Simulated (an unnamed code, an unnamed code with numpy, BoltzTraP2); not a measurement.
# C (Diamond): band edges, effective masses and transport, part 3 of 3

Wanted: the gap, valleys, effective masses and constant-relaxation-time transport of C (Diamond).

unnamed code; DFT PBE, scalar-relativistic, plane waves, PAW.

So far, hole density-of-states mass at 300 K (m_e): step 8 (transport from the interpolated bands) 1.02.

## 9. The same bands in BoltzTraP2

BoltzTraP2 reads the same dense bands, as an independent check.

This step: DFT PBE, scalar-relativistic, plane waves, PAW; rigid bands, constant relaxation time (BoltzTraP2 26.3.1).

Launch:

```sh
btp2 -vv -n 4 interpolate -m 5 -e -0.15 -E 0.15 boltztrap.boltztrap
btp2 -vv -n 4 integrate interpolation.bt2 300:1000:300
```

Numbers of over 12 decimals in the logs are rounded to 6 here.

Output:

```text
[... loader messages cut ...]
INFO    │ successfully loaded a VASP calculation
INFO    │ Fermi energy: 0.565445
INFO    │ Number of independent second-order linear response tensors: 1
INFO    │ Nvalence (before BANDANA) = 8.0
INFO    │ BANDANA output
INFO    │ 1 -0.00230419 0.489372 True
INFO    │ 2 0.142117 0.489372 True
INFO    │ 3 0.183349 0.489372 True
INFO    │ 4 0.641519 0.879764 True
INFO    │ 5 0.664553 0.963922 True
INFO    │ 6 0.694944 1.106633 True
INFO    │ Nvalence (after BANDANA chops off low and high lying bands) = 6.0
INFO    │ there are 413 irreducible k points in the input
INFO    │ 2065 irreducible k points have been requested
INFO    │ 48 unique rotations
INFO    │ 99120 total k points in the sphere
INFO    │ 2389 irreducible k points have been generated
INFO    │ the interpolation took 1.74 s
INFO    │ about to save the results to <dir>
INFO    │ saving the results took 0.154 s
INFO    │ successfully loaded a BT2 calculation
INFO    │ Fermi energy: 0.565445
INFO    │ sucessfully loaded interpolation.bt2
INFO    │ rebuilding the bands took 1.15 s
INFO    │ computing the DOS took 0.798 s
INFO    │ smoothing the DOS took 0.00117 s
INFO    │ Temperatures: [300. 600. 900.]
INFO    │ Fermi level from DFT: 0.565445
INFO    │ Refined Fermi level: 0.565302
INFO    │ Intrinsic chemical potential for each T: [0.56530216 0.56530216 0.56530216]
INFO    │ Chemical potentials: [0.02436678 0.0248417  0.02531662 ... 1.07916702 1.07964194 1.08011687]
INFO    │ computing the FD moments took 1.4 s
INFO    │ trace output file: interpolation.trace
INFO    │ conductivity/seebeck output file: interpolation.condtens
INFO    │ Hall coefficient output file: interpolation.halltens
INFO    │ JSON output file: interpolation.btj
```

The job ended after 11 s (4 threads of Arm Neoverse V1, shared host; peak memory 0.7 GiB).

Resolved: 1.6 or more steps of the interpolation mesh to the thermal or Fermi wavevector, and some 400 points in the thermal shell; interpolated between the rows of .condtens and .halltens to the stated doping; x, y and z agree. Transport, by row:

```
T (K)  doping (cm^-3, + holes)  mu - E_VBM (eV)  S x (uV/K)  sigma/tau x (1/(Ω m s))  kappa_e/tau x (W/(m K s))  R_H xyz, B along z (cm³/C)  resolved by the mesh
  300                 -1.00e21            4.341       -48.7                  6.54e19                    4.46e14                     -0.0053                    no
  300                 -3.00e20            4.225      -101.3                  2.03e19                    1.27e14                     -0.0176                    no
  300                 -1.00e20            4.169      -177.4                  6.96e18                    4.07e13                     -0.0527                    no
  300                 -3.00e19            4.127      -271.6                  2.12e18                    1.18e13                      -0.175                    no
  300                 -1.00e19            4.095      -364.2                  7.05e17                    3.84e12                      -0.529                    no
  300                 -1.00e18            4.034      -562.1                  7.03e16                    3.77e11                       -5.32                    no
  300                  1.00e18           0.0849       521.6                  5.98e16                    4.03e11                        7.13                    no
  300                  1.00e19           0.0222       325.8                  6.10e17                    4.13e12                       0.705                    no
  300                  3.00e19          -0.0123       238.1                  1.85e18                    1.28e13                       0.231                    no
  300                  1.00e20           -0.059       164.1                  5.90e18                    4.10e13                      0.0679                    no
  300                  3.00e20          -0.1199        97.1                  1.84e19                    1.02e14                      0.0216                    no
  300                  1.00e21          -0.2621        44.6                  6.10e19                    3.93e14                      0.0055                    no
  600                 -1.00e21            4.331       -99.5                  6.43e19                    8.31e14                    -0.00532                    no
  600                 -3.00e20            4.201      -175.9                  1.98e19                    2.38e14                     -0.0178                    no
  600                 -1.00e20            4.124      -260.7                  6.69e18                    7.67e13                     -0.0533                    no
  600                 -3.00e19            4.054      -360.8                  2.02e18                    2.27e13                      -0.177                    no
  600                 -1.00e19            3.995      -454.4                  6.75e17                    7.53e12                      -0.532                    no
  600                 -1.00e18            3.875      -652.3                  6.76e16                    7.49e11                       -5.32                    no
  600                  1.00e18           0.2346       629.3                  5.96e16                    6.74e11                        6.55                   yes
  600                  1.00e19           0.1141       431.8                  5.96e17                    6.75e12                       0.653                   yes
  600                  3.00e19           0.0542       339.1                  1.79e18                    2.02e13                       0.217                   yes
  600                  1.00e20          -0.0181       241.3                  5.93e18                    6.65e13                       0.064                   yes
  600                  3.00e20          -0.1014       156.7                  1.77e19                    2.03e14                      0.0205                    no
  600                  1.00e21          -0.2543        78.4                  5.81e19                    7.40e14                     0.00556                    no
  900                 -1.00e21            4.312      -136.7                  6.36e19                    1.16e15                    -0.00529                    no
  900                 -3.00e20            4.162      -224.1                  1.94e19                    3.37e14                     -0.0177                   yes
  900                 -1.00e20             4.06      -313.2                  6.54e18                    1.11e14                     -0.0533                   yes
  900                 -3.00e19            3.961      -414.9                  1.97e18                    3.30e13                      -0.177                   yes
  900                 -1.00e19            3.874      -508.9                  6.57e17                    1.10e13                      -0.532                   yes
  900                 -1.00e18            3.694        -707                  6.58e16                    1.09e12                       -5.33                   yes
  900                  1.00e18           0.4069       681.2                  5.87e16                    9.33e11                        6.19                   yes
  900                  1.00e19           0.2273       483.2                  5.87e17                    9.37e12                       0.618                   yes
  900                  3.00e19           0.1397       389.3                  1.76e18                    2.81e13                       0.205                   yes
  900                  1.00e20           0.0382       287.8                  5.85e18                    9.43e13                       0.061                   yes
  900                  3.00e20          -0.0697       198.7                  1.74e19                    2.90e14                      0.0198                   yes
  900                  1.00e21          -0.2407       111.3                  5.69e19                    1.04e15                     0.00557                   yes
```

Where its mesh resolves the carriers it lies within 3 µV/K of the own sums, in the mean over directions.

## 10. Transport again, with the gap or the interpolation changed

A gap that is too small overstates the minority carriers when hot, so the conduction bands are shifted up rigidly.

This step: DFT PBE, scalar-relativistic, plane waves, PAW (unnamed code with numpy post-processing).

Numbers from this step:

```yaml
gap_used: 5.5 eV
```

Mean of the diagonal. Table of Seebeck coefficient by n-type doping:

```
n-type doping (cm^-3)  300 K (μV/K)  600 K (μV/K)  900 K (μV/K)
               1.0e17          -757          -851          -906
               1.0e18          -559          -653          -708
               3.0e18          -464          -558          -613
               1.0e19          -362          -455          -510
               3.0e19          -270          -361          -415
               1.0e20             -          -262          -314
               3.0e20          -106          -177          -224
               1.0e21         -53.1         -99.5          -137
```

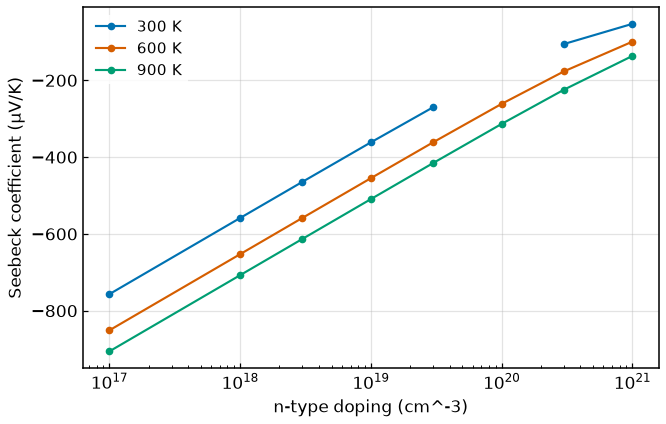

Seebeck coefficient, plotted against n-type doping.

Mean of the diagonal. Table of Seebeck coefficient by p-type doping:

```
p-type doping (cm^-3)  300 K (μV/K)  600 K (μV/K)  900 K (μV/K)
               1.0e17           712           825           878
               1.0e18           514           627           680
               3.0e18           420           533           586
               1.0e19           320           430           482
               3.0e19           236           337           388
               1.0e20           160           240           287
               3.0e20          97.6           157           198
               1.0e21          40.6          77.9           111
```

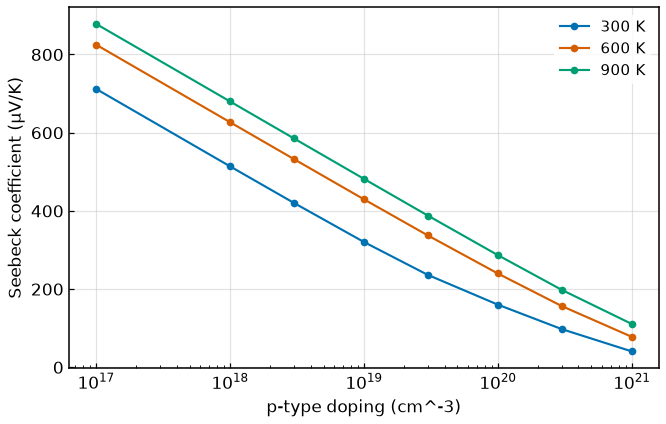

Seebeck coefficient, plotted against p-type doping.

Settings: bands on 24×24×24 points, 2526 star functions (5 a point), sums on 120×120×120; conduction bands shifted by 1.36 eV, to a gap of 5.50 eV (a typed value near the measured gaps).

For p-type 1e18 cm⁻³ at 900 K the Seebeck coefficient goes from 680 to 680 µV/K.

## 11. What came out

| Item | Value |
| --- | --- |
| gap | 4.136 eV, indirect |
| valence-band maximum | Γ |
| conduction-band minimum | Γ–X at 0.73 |
| electron masses (mₑ) | 0.289, 0.289, 1.64 |
| electron valleys | 6 |
| hole masses along [100], from the top branch down (mₑ) | 0.514, 0.295, 0.295 |
| hole masses along [111], from the top branch down (mₑ) | 0.691, 0.691, 0.171 |
| Seebeck coefficient at 300 K, n-type 1e19 cm⁻³ (x, y, z) | -362, -362, -362 µV/K |
| Seebeck coefficient at 300 K, p-type 1e19 cm⁻³ (x, y, z) | 320, 320, 320 µV/K |

**Reading.** C (Diamond) has an indirect gap of 4.14 eV at this level, from Γ to Γ–X at 0.73, with conductivity masses of 0.40 mₑ (from the curvature) for electrons and 0.44 mₑ (thermal average) for holes. The conduction valley is strongly anisotropic: its heaviest mass is 5.7 times its lightest. The valence top is 3-fold degenerate, so holes have several branches whose masses depend on direction. BoltzTraP2 and the finer own interpolation differ by 1 µV/K in the median over 15 shared points, 2 at most. Between 1e17 and 1e18 cm⁻³ the Seebeck coefficient of holes falls by 198 µV/K, the (k/e) ln 10 = 198 µV/K a decade of a non-degenerate gas. At 300 K and 1e18 cm⁻³ the holes give a Lorenz number of 2.27e-8 V²/K², against 1.86e-8 for one parabolic band: non-parabolic or further bands raise it, and so does an edge that the interpolation resolves poorly, so the value is rough. Semilocal functionals usually give gaps that are too small, and light masses that are too light along with them. The cell is held at the given size, where this functional leaves a pressure of 1.8 GPa; gaps, masses and elastic constants belong to that cell. Without spin–orbit coupling the valence top is threefold; the coupling would split off one band and change the heavy-hole masses.

[Launcher and loader lines and one remark on files are left out of these logs.]

[Logs are printed without paths, hosts, clocks, repeated set-up lines and the standing remarks that a program may print on its own settings, such as how far it seeks lower states.]

[Hosts, paths, dates, database ids (printed as entryN), source tags and the programs' standing remarks are cut or masked in the printed files.]
